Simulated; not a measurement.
# ZrO2 (Pca2_1): Te_O, q = +1

Wanted: the geometry of Te_O at charge +1 in ZrO2 (Pca2_1), and the states that it brings. We take a cell of 96 host atoms with 1 O taken out and 1 Te put in.

Calculated with an electronic-structure code; plane-wave PAW DFT, PBEsol and r2SCAN; relaxation and single points of a defect supercell at fixed charge in a uniform background.

## 1. Starting point

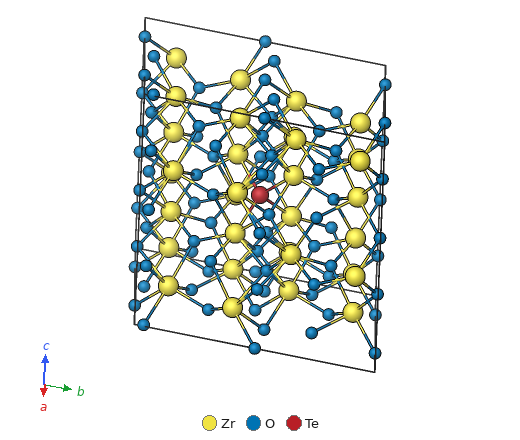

The starting structure, seen slightly off an axis (zirconium yellow, oxygen blue, tellurium red). Bonds to atoms that aren't drawn are left out. Some periodic images of atoms are drawn too.

The cell holds 96 atoms: 32 Zr, 63 O and 1 Te. Its edges and angles: a = 10.514 Å, b = 11.386 Å, c = 10.141 Å, α = 90.0°, β = 90.0°, γ = 62.5°. It derives from ZrO2 (space group Pca2_1). Nearest the centre at fractional (0.269, 0.731, 0.500): Te48 at 0.00 Å, Zr4 at 2.13 Å, Zr32 at 2.13 Å, Zr29 at 2.24 Å, Zr1 at 2.25 Å, O41 at 2.53 Å, O9 at 2.54 Å, O33 at 2.54 Å. The cell carries charge +1.

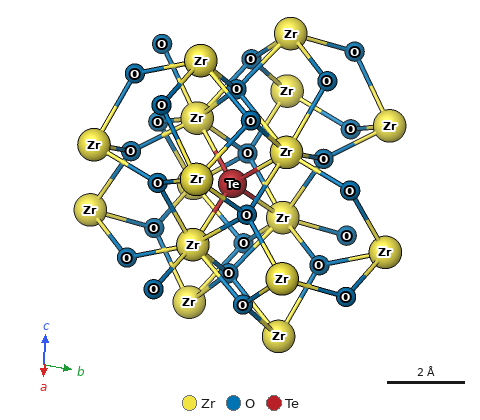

The atoms within 5 Å of the centre.

The host's dielectric constants go in as inputs: (5.41, 5.73, 5.43) for the electrons alone, (22.67, 29.02, 27.41) with the ions, from a response run on this crystal (DFPT, PBEsol) at that run's own cell.

The cell's shortest repeat is 10.1 Å.

Spin is on, and the cell's moment is fixed at 1 μB.

## 2. Geometry, PBEsol

Each atom starts 0.05 Å or so off its site in a random direction. Forces are taken at one point at (¼, ¼, ¼). The cell holds 1 electron fewer than the neutral one, with a uniform background that keeps it neutral on the whole. The electron count is odd, so at least one spin is unpaired; this run locks the moment at 1 μB.

Input file qp1_M1.relax/input.yaml:

```yaml
crystal:
  lattice:
    - [10.51374464, 0.0, 0.0]
    - [5.25687232, 10.1001496, 0.0]
    - [0.0, 0.0, 10.14110943]
  atoms:
    - { symbol: Zr, position: [0.08243083, 0.86641349, 0.37366261] }
    - { symbol: Zr, position: [0.33243083, 0.36641349, 0.37366261] }
    - { symbol: Zr, position: [0.19884432, 0.13358651, 0.37366261] }
    - { symbol: Zr, position: [0.44884432, 0.63358651, 0.37366261] }
    - { symbol: Zr, position: [0.16756917, 0.63358651, 0.12366261] }
[... 2 atom lines left out ...]
    - { symbol: Zr, position: [0.30115568, 0.86641349, 0.12366261] }
    - { symbol: O, position: [0.2504575, 0.73094175, 0.25003859] }
[... 1 atom line left out ...]
    - { symbol: O, position: [0.20105873, 0.96502243, 0.30429929] }
    - { symbol: O, position: [0.45105873, 0.46502243, 0.30429929] }
    - { symbol: O, position: [0.16608115, 0.53497757, 0.30429929] }
    - { symbol: O, position: [0.41608115, 0.03497757, 0.30429929] }
[... 1 atom line left out ...]
    - { symbol: O, position: [0.48139925, 0.76905825, 0.25003859] }
[... 7 atom lines left out ...]
    - { symbol: O, position: [0.26860075, 0.73094175, 3.859e-05] }
    - { symbol: Zr, position: [0.08243083, 0.86641349, 0.87366261] }
[... 2 atom lines left out ...]
    - { symbol: Zr, position: [0.44884432, 0.63358651, 0.87366261] }
    - { symbol: Zr, position: [0.16756917, 0.63358651, 0.62366261] }
[... 2 atom lines left out ...]
    - { symbol: Zr, position: [0.30115568, 0.86641349, 0.62366261] }
    - { symbol: O, position: [0.2504575, 0.73094175, 0.75003859] }
[... 1 atom line left out ...]
    - { symbol: O, position: [0.20105873, 0.96502243, 0.80429929] }
    - { symbol: O, position: [0.45105873, 0.46502243, 0.80429929] }
    - { symbol: O, position: [0.16608115, 0.53497757, 0.80429929] }
[... 2 atom lines left out ...]
    - { symbol: O, position: [0.48139925, 0.76905825, 0.75003859] }
    - { symbol: O, position: [0.08391885, 0.96502243, 0.55429929] }
    - { symbol: O, position: [0.33391885, 0.46502243, 0.55429929] }
    - { symbol: O, position: [-0.0004575, 0.76905825, 0.50003859] }
[... 1 atom line left out ...]
    - { symbol: O, position: [0.04894127, 0.53497757, 0.55429929] }
    - { symbol: O, position: [0.29894127, 0.03497757, 0.55429929] }
    - { symbol: O, position: [0.01860075, 0.23094175, 0.50003859] }
    - { symbol: Te, position: [0.26860075, 0.73094175, 0.50003859] }
    - { symbol: Zr, position: [0.58243083, 0.86641349, 0.37366261] }
[... 2 atom lines left out ...]
    - { symbol: Zr, position: [0.94884432, 0.63358651, 0.37366261] }
[... 8 atom lines left out ...]
    - { symbol: O, position: [0.66608115, 0.53497757, 0.30429929] }
    - { symbol: O, position: [0.91608115, 0.03497757, 0.30429929] }
[... 1 atom line left out ...]
    - { symbol: O, position: [0.98139925, 0.76905825, 0.25003859] }
[... 12 atom lines left out ...]
    - { symbol: Zr, position: [0.66756917, 0.63358651, 0.62366261] }
    - { symbol: Zr, position: [0.91756917, 0.13358651, 0.62366261] }
    - { symbol: Zr, position: [0.55115568, 0.36641349, 0.62366261] }
    - { symbol: Zr, position: [0.80115568, 0.86641349, 0.62366261] }
[... 4 atom lines left out ...]
    - { symbol: O, position: [0.66608115, 0.53497757, 0.80429929] }
    - { symbol: O, position: [0.91608115, 0.03497757, 0.80429929] }
[... 1 atom line left out ...]
    - { symbol: O, position: [0.98139925, 0.76905825, 0.75003859] }
[... 2 atom lines left out ...]
    - { symbol: O, position: [0.4995425, 0.76905825, 0.50003859] }
[... 1 atom line left out ...]
    - { symbol: O, position: [0.54894127, 0.53497757, 0.55429929] }
    - { symbol: O, position: [0.79894127, 0.03497757, 0.55429929] }
    - { symbol: O, position: [0.51860075, 0.23094175, 0.50003859] }
    - { symbol: O, position: [0.76860075, 0.73094175, 0.50003859] }
  host:
    repeats: [2, 1, 2]
    atoms:
      - { symbol: Zr, position: [0.16486166, 0.86641349, 0.74732522] }
      - { symbol: Zr, position: [0.66486166, 0.36641349, 0.74732522] }
      # ... 22 more atoms of the perfect host
total_charge: 1
basis:
  ecutwfc: 420
  xc_grid: 2
hamiltonian:
  xc: pbesol
  pseudopotentials: { kind: paw, paw: { folder: soft_1 }, xc_functional: pbe }
kpoints:
  mp_grid: { grid: [1, 1, 1], shift: [0.25, 0.25, 0.25] }
magnetization:
  spin_polarized: true
  initial_magnetization: 1
  spin_locking: { lock_magnetization: hard }
scf:
  occupations: { method: fixed }
  max_iter: 100
output:
  forces: true
  charged_corrections:
    epsilon: [5.41, 5.73, 5.43]
    static_epsilon: [22.67, 29.02, 27.41]
    defect_position: [0.268601, 0.730942, 0.500039]
relax:
  f_tol: 0.02
  max_steps: 80
  random_displacement: { amplitude: 0.05, seed: 4945 }
checkpoint:
  write: "../qp1_M1.relax.run"
  compress: false
  write_wavefunctions: true
  write_every: 100000
```

Command:

```bash
$ dft run input.yaml --threads 8 --pin off --max-ram 22609MiB --backend cpu --events-out ev --progress --plain --runs-dir out
```

Numbers of over 12 decimals in the logs are rounded to 6 here.

The log of the run:

```text
[... repeated set-up lines and file paths are left out, and long positions are rounded to six places ...]
Engine: dft, aarch64-unknown-linux-gnu
Pseudopotentials: kind: paw
Pseudopotential: Zr, paw, valence charge 12, recommended cutoff 420 eV (normal), soft_1/Zr.paw
Pseudopotential: O, paw, valence charge 6, recommended cutoff 420 eV (normal), soft_1/O.paw
Pseudopotential: Te, paw, valence charge 16, recommended cutoff 420 eV (normal), soft_1/Te.paw
Functional definition: PBEsol
  exchange = pbesol_x
  correlation = pbesol_c
Crystal: 96 atoms, lattice volume = 1076.888 Å³
Basis set: ecut = 420 eV, 21045 PW (Γ), exchange–correlation on 144×160×144 points (8 copies of the dense FFT grid, shifted against one another)
Bands: 485, of which v1, the nominal top of the filled ones, is band 389 counted from 1 (388 counted from 0)
Symmetry: 1 space group operations
k-points: 1
Non-local potential: Zr, projectors of the file, l = 0: 3, l = 1: 2, l = 2: 2, l = 3: 1
Non-local potential: O, projectors of the file, l = 0: 2, l = 1: 2, l = 2: 1
Non-local potential: Te, projectors of the file, l = 0: 2, l = 1: 2, l = 2: 2, l = 3: 1
PAW form: soft (Blöchl's): semilocal exchange-correlation on the pseudo side does not see the compensation charge
PAW frozen core: Zr, regenerated for the run's functional, and the local potential with it (the file was generated under x = pbe(κ = 0.804, μ = 0.219515), c = pbe(β = 0.066725))
PAW frozen core: O, regenerated for the run's functional, and the local potential with it (the file was generated under x = pbe(κ = 0.804, μ = 0.219515), c = pbe(β = 0.066725))
PAW frozen core: Te, regenerated for the run's functional, and the local potential with it (the file was generated under x = pbe(κ = 0.804, μ = 0.219515), c = pbe(β = 0.066725))
PAW one-centre angular grid: Zr, 590 points (default); XC on 64 Gauss nodes
PAW one-centre angular grid: O, 110 points (default); XC on 64 Gauss nodes
PAW one-centre angular grid: Te, 590 points (default); XC on 64 Gauss nodes
Initial density: superposition of atomic densities (chi_scale 0.1, normalization cell, long waves kept (reshape's long-wave potential 0.53 eV rms))
Starting moments: Σ|m| = 1 μB on 96 of 96 sites
Initial wavefunctions: pseudopotential atomic-orbital guess
Functional: x = pbesol(κ = 0.804, μ = 0.123457), c = pbesol(β = 0.046)
SCF iter   1: F=—  HF=-174524.974538 eV  |F-HF|=—  |Δ(HF+E_count)|=         —  Δρ=3.07e-2 (↑2.91e-2 ↓3.07e-2)  dr2=7.38e1  dr2_m=1.90e-1  M=1.000 μB ∫|m|=1.060 μB  β_m=0.30  ethr=3.10e-3  ⟨swp⟩=6.0  Hψ=3238  notcnv=0  defer=182
preconditioner: auto → Resta (q_TF=auto, 2.584 Å⁻¹)  ε∞=4.3  [insulator: Δε(μ)=0.162 eV  Ē_g=16.456 eV  n_scr=328 (ndim 8)  ℏωp=29.9 eV  f_vac=0.000  ε∞_Penn≈4.3]
spin=Collinear: Resta preconditioning applied to the charge; magnetization (m = ρ↑ − ρ↓) channel mixes plain (no charge-response kernel on spin).
SCF iter   2: F=—  HF=-174517.148922 eV  |F-HF|=—  |Δ(HF+E_count)|=    7.83e0  Δρ=2.19e-2 (↑2.07e-2 ↓2.19e-2)  dr2=2.66e1  dr2_m=1.07e-1  M=1.000 μB ∫|m|=1.075 μB  β_m=0.51  ethr=3.10e-3  ⟨swp⟩=4.0  Hψ=1452  notcnv=0  defer=188
SCF iter   3: F=—  HF=-174514.746913 eV  |F-HF|=—  |Δ(HF+E_count)|=    2.40e0  Δρ=2.14e-2 (↑1.25e-2 ↓2.14e-2)  dr2=1.30e1  dr2_m=3.76e-1  M=1.000 μB ∫|m|=1.186 μB  β_m=0.45  ethr=3.10e-3  ⟨swp⟩=3.0  Hψ=1455  notcnv=0  defer=182
SCF iter   4: F=—  HF=-174513.356711 eV  |F-HF|=—  |Δ(HF+E_count)|=    1.39e0  Δρ=9.13e-3 (↑5.01e-3 ↓9.13e-3)  dr2=2.49e0  dr2_m=1.39e-1  M=1.000 μB ∫|m|=1.210 μB  β_m=0.56  ethr=1.68e-3  ⟨swp⟩=2.0  Hψ=1244  notcnv=0  defer=185
SCF iter   5: F=—  HF=-174513.151735 eV  |F-HF|=—  |Δ(HF+E_count)|=   2.05e-1  Δρ=4.96e-3 (↑4.23e-3 ↓4.96e-3)  dr2=8.52e-1  dr2_m=1.82e-2  M=1.000 μB ∫|m|=1.130 μB  β_m=0.56  ethr=3.20e-4  ⟨swp⟩=4.0  Hψ=1249  notcnv=0  defer=189
SCF iter   6: F=—  HF=-174513.180593 eV  |F-HF|=—  |Δ(HF+E_count)|=   2.89e-2  Δρ=4.14e-3 (↑1.63e-3 ↓4.14e-3)  dr2=4.60e-1  dr2_m=3.15e-2  M=1.000 μB ∫|m|=1.154 μB  β_m=0.52  ethr=1.10e-4  ⟨swp⟩=2.5  Hψ=1465  notcnv=0  defer=189
SCF iter   7: F=—  HF=-174513.145132 eV  |F-HF|=—  |Δ(HF+E_count)|=   3.55e-2  Δρ=1.65e-3 (↑6.79e-4 ↓1.65e-3)  dr2=6.50e-2  dr2_m=6.67e-3  M=1.000 μB ∫|m|=1.128 μB  β_m=0.57  ethr=5.92e-5  ⟨swp⟩=3.0  Hψ=1190  notcnv=0  defer=189
SCF iter   8: F=—  HF=-174513.147481 eV  |F-HF|=—  |Δ(HF+E_count)|=   2.35e-3  Δρ=5.62e-4 (↑4.56e-4 ↓5.62e-4)  dr2=9.43e-3  dr2_m=4.61e-4  M=1.000 μB ∫|m|=1.112 μB  β_m=0.56  ethr=8.36e-6  ⟨swp⟩=3.5  Hψ=1337  notcnv=0  defer=189
SCF iter   9: F=—  HF=-174513.149942 eV  |F-HF|=—  |Δ(HF+E_count)|=   2.46e-3  Δρ=3.14e-4 (↑2.00e-4 ↓3.14e-4)  dr2=2.26e-3  dr2_m=1.77e-4  M=1.000 μB ∫|m|=1.110 μB  β_m=0.58  ethr=1.21e-6  ⟨swp⟩=2.0  Hψ=1578  notcnv=0  defer=189
SCF iter  10: F=—  HF=-174513.150361 eV  |F-HF|=—  |Δ(HF+E_count)|=   4.18e-4  Δρ=1.21e-4 (↑1.04e-4 ↓1.21e-4)  dr2=4.28e-4  dr2_m=1.58e-5  M=1.000 μB ∫|m|=1.108 μB  β_m=0.55  ethr=2.91e-7  ⟨swp⟩=2.0  Hψ=1393  notcnv=0  defer=189
SCF iter  11: F=—  HF=-174513.150429 eV  |F-HF|=—  |Δ(HF+E_count)|=   6.81e-5  Δρ=4.04e-5 (↑3.48e-5 ↓4.04e-5)  dr2=4.90e-5  dr2_m=1.88e-6  M=1.000 μB ∫|m|=1.108 μB  β_m=0.59  ethr=5.51e-8  ⟨swp⟩=2.0  Hψ=1283  notcnv=0  defer=189
[...]
relax step   6: F+E_penalty+E_count = -174530.12452323 eV  Δ(F+E_penalty+E_count) = -1.215e-1 eV  max|allowed force component| = 3.429e-1 eV/Å  Δτ_max = 0.1405 Å  (7 SCF iters, dr2 threshold 9.32e-6 eV, accepted)
relax step   7: F+E_penalty+E_count = -174530.23275153 eV  Δ(F+E_penalty+E_count) = -1.082e-1 eV  max|allowed force component| = 2.405e-1 eV/Å  Δτ_max = 0.2000 Å  (6 SCF iters, dr2 threshold 6.04e-5 eV, accepted)
relax step   8: F+E_penalty+E_count = -174530.25124397 eV  Δ(F+E_penalty+E_count) = -1.849e-2 eV  max|allowed force component| = 1.471e-1 eV/Å  Δτ_max = 0.0508 Å  (5 SCF iters, dr2 threshold 2.85e-5 eV, accepted)
relax step   9: F+E_penalty+E_count = -174530.25744280 eV  Δ(F+E_penalty+E_count) = -6.199e-3 eV  max|allowed force component| = 6.400e-2 eV/Å  Δτ_max = 0.0116 Å  (5 SCF iters, dr2 threshold 8.08e-6 eV, accepted)
relax step  10: F+E_penalty+E_count = -174530.25839866 eV  Δ(F+E_penalty+E_count) = -9.559e-4 eV  max|allowed force component| = 3.724e-2 eV/Å  Δτ_max = 0.0087 Å  (5 SCF iters, dr2 threshold 7.76e-7 eV, accepted)
[...]
relax step  11: F+E_penalty+E_count = -174530.25882952 eV  Δ(F+E_penalty+E_count) = -4.309e-4 eV  max|allowed force component| = 8.938e-3 eV/Å  Δτ_max = 0.0033 Å  (6 SCF iters, accepted)
NSCF: frozen V_eff on 1 k-points
the band table was solved once a step of the walk had ended and its energy, with any forces and stress, was formed, with the checks that follow a solve (3931 applications of the Hamiltonian). They found nothing against the state; [...]
SCF converged after 6 iterations
Stability checked in part: among states of this total moment the steps that led to this state did not find it unstable. No probe was made; neither looks for a lower state of another moment (fixed_total_moment; see scf.lower_state_search)
Magnetization: 1.0000 μB (389.0000 up, 388.0000 down)
Absolute magnetization: 1.0872 μB (∫|ρ↑−ρ↓|, with the PAW one-centre terms)
Spin contamination: 0.0021 ħ² per cell (⟨S²⟩ above its minimum at these occupations)
Per-site moments (μB) at R_I (Å): [(0.026645, 0.822564), (0.000367401, 0.830607), (6.778002992613112e-5, 0.830337), [... 93 left out ...]
Free energy (F): -174530.258830 eV
Harris-Foulkes:  -174530.258830 eV  (|F-HF|=2.50e-9)
Internal energy: -174530.258830 eV  (E = F + TS)
E sigma→0 (E₀):  -174530.258830 eV
Fermi energy:    13.235089 (↑ 13.235089, ↓ 12.689055) eV
--- Per-component energies (eV) ---
  E_band       = -2407.791604
  E_kinetic    = 20987.986546
  E_local      = -37411.141830  (includes V_loc(G=0)·N_el)
  E_nonlocal   = 5743.668957
  E_hartree    = 13083.947327
  E_xc         = -9557.082923
  E_vxc        = -11738.869004  (∫ρ·V_xc dr)
  E_paw        = -107579.962199  (= ΣΔE_a)
  E_vpaw       = -6157.378456  (= ΣTr[D̂ρ^β])
  E_aug_tail   = 0.048181  (compensation charges beyond the density's cutoff)
  E_ewald      = -59805.623909
  E_core_change = 7.901021  (= ΣΔE_core)
  E_smearing   = -0.000000  (= −TS)
  E_closure    = -0.000000  (closes the sum)
  E_deformation_potential = 21.507647  (in the stress; not in F)
  Σ components = -174530.258830   (vs F -174530.258830, Δ=0.00e0)
--- Forces (eV/Å), atoms counted from 1 ---
  atom   1  Zr     0.00268954     0.00367227    -0.00082543
  atom   2  Zr     0.00145065    -0.00180024     0.00063971
  [... 1 atom left out ...]
  atom   4  Zr    -0.00815302    -0.00058677     0.00553481
  [... 4 atoms left out ...]
  atom   9  O      0.00661998    -0.00407261     0.00486806
  [... 19 atoms left out ...]
  atom  29  Zr     0.00060079     0.00265303     0.00504786
  [... 2 atoms left out ...]
  atom  32  Zr     0.00620221     0.00447359    -0.00261591
  atom  33  O     -0.00618149     0.00018861     0.00200230
  [... 7 atoms left out ...]
  atom  41  O      0.00069088    -0.00142946    -0.00148898
  [... 1 atom left out ...]
  atom  43  O     -0.00211832    -0.00432812     0.00103937
  [... 4 atoms left out ...]
  atom  48  Te     0.00427950     0.00095288     0.00481872
  [... 42 atoms left out ...]
  atom  91  O     -0.00259397     0.00275931     0.00025275
  [... 5 atoms left out ...]
  max |Σ_I F_I| component: 3.25e-5 eV/Å
--- Charged-cell corrections in eV (Makov–Payne, q = +1.000 e, ε = [22.670, 29.020, 27.410]) ---
  F (periodic)     = -174530.258830  (uncorrected; the corrections below are reported, never added to it)
  E_corr1          = +0.076570  (monopole, q²α_M/2ε̄L, of the cell on which ε is isotropic)
  F Makov-Payne    = -174530.182260  (F + E_corr1; no measured alignment; for a localised charge, not one spread in a band: unchecked)
  no potential alignment in this run, which stands beside a crystal: run the host's input off dft write-host-input, and read the two finished runs by dft place-levels (neither reads a slab, a wire or a sheet, whose cell leaves a vacuum)
--- Band table (eV) ---
  k-point 0 ↑: bands = ["-35.9922", "-35.9897", "-35.9547", "-35.9440", [... 477 left out ...] "18.3287", "18.3556", "18.4196", "18.4988"]
  k-point 0 ↓: bands = ["-35.9913", "-35.9895", "-35.9440", "-35.9371", [... 477 left out ...] "18.3383", "18.3645", "18.4270", "18.5152"]
--- Relaxed structure (11 steps of the walk, 11 accepted, 0 SCFs on fresh bases) ---
  F+E_penalty+E_count = -174530.25882952 eV   max|allowed force component| = 8.938e-3 eV/Å
  atoms:
    - { symbol: Zr, position: [0.075985, 0.874028, 0.371396] }
    - { symbol: Zr, position: [0.330825, 0.367752, 0.375489] }
    [... 1 atom left out ...]
    - { symbol: Zr, position: [0.480950, 0.621153, 0.325776] }
    [... 4 atoms left out ...]
    - { symbol: O, position: [0.251879, 0.734676, 0.250950] }
    [... 19 atoms left out ...]
    - { symbol: Zr, position: [0.148231, 0.618791, 0.644985] }
    [... 2 atoms left out ...]
    - { symbol: Zr, position: [0.288438, 0.914178, 0.672253] }
    - { symbol: O, position: [0.231629, 0.742412, 0.772078] }
    [... 7 atoms left out ...]
    - { symbol: O, position: [0.091309, 0.963778, 0.563684] }
    [... 1 atom left out ...]
    - { symbol: O, position: [0.006801, 0.766663, 0.506745] }
    [... 4 atoms left out ...]
    - { symbol: Te, position: [0.318739, 0.701434, 0.531589] }
    [... 42 atoms left out ...]
    - { symbol: O, position: [0.542239, 0.736954, 0.471943] }
    [... 5 atoms left out ...]
```

Wall time 7.1 min (8 threads of Arm Neoverse V2, shared host); peak memory 5.6 GiB; 54 min of CPU time.

Relaxation path:

```csv
step,energy less that of the first step (eV),largest force component (eV/Å)
1,0.0000,15.1629
2,-9.3343,6.8586
3,-14.4626,2.3502
4,-16.2522,0.5389
5,-16.8525,0.3861
6,-16.9741,0.3429
7,-17.0823,0.2405
8,-17.1008,0.1471
9,-17.1070,0.0640
10,-17.1079,0.0372
11,-17.1084,0.0089
```

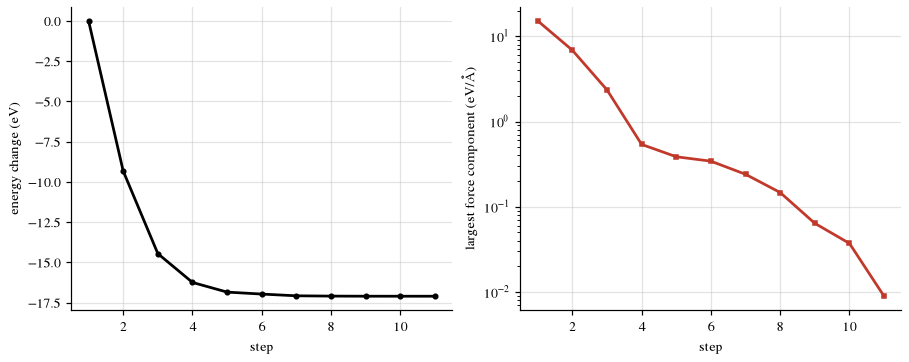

Energy and largest force along the relaxation.

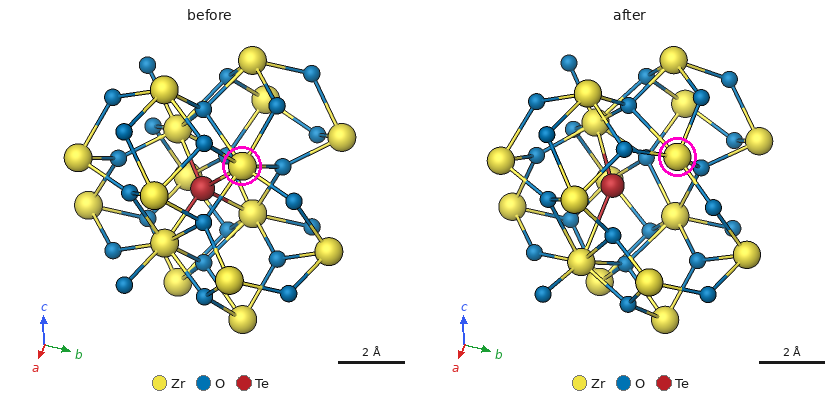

Before and after: the atoms that start within 5 Å of the centre. Zr32, which moves most, is ringed if it is among them.

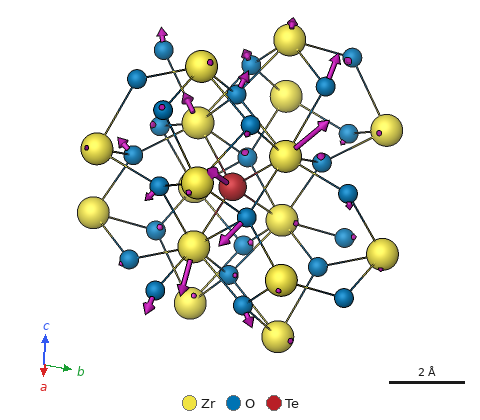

Displacements in the relaxation from the typed sites near the centre, exaggerated, the mean shift taken out; the longest in the cell stands for 0.70 Å.

The atoms that moved most (Å, from the sites as typed, ahead of the random displacement, the mean shift of all atoms taken out):

```csv
atom,dx,dy,dz,length
Zr32,0.121,0.482,0.494,0.701
Te48,0.376,-0.298,0.322,0.577
Zr4,0.276,-0.126,-0.484,0.571
O91,0.284,-0.324,-0.283,0.516
O35,-0.130,0.135,0.372,0.417
Zr29,-0.278,-0.150,0.218,0.383
O38,-0.261,-0.124,-0.196,0.350
O61,0.206,-0.098,-0.212,0.311
```

The largest force component ends at 0.0089 eV/Å, within the tolerance of 0.02 eV/Å. The energy fell by 17.11 eV, counted from the randomly displaced start.

Neighbours of Te48 at the end:

```csv
atom,distance (Å)
O93,2.397
O33,2.571
Zr4,2.581
O91,2.632
Zr29,2.642
Zr32,2.700
O42,2.847
O41,2.855
Zr1,2.895
O9,2.914
```

(Continued in part 2 of 2.)

[Logs are printed without paths, hosts, clocks, repeated set-up lines and the standing remarks that a program may print on its own settings, such as how far it seeks lower states.]

[Hosts, paths, dates, database ids (printed as entryN), source tags and the programs' standing remarks are cut or masked in the printed files.]

[A defect's name tells the site on which it was built; relaxed atoms can leave that site.]

[For some hosts the program warned that the k-mesh of the response run may be too coarse for force constants and the static dielectric constant; such warnings are not shown here.]
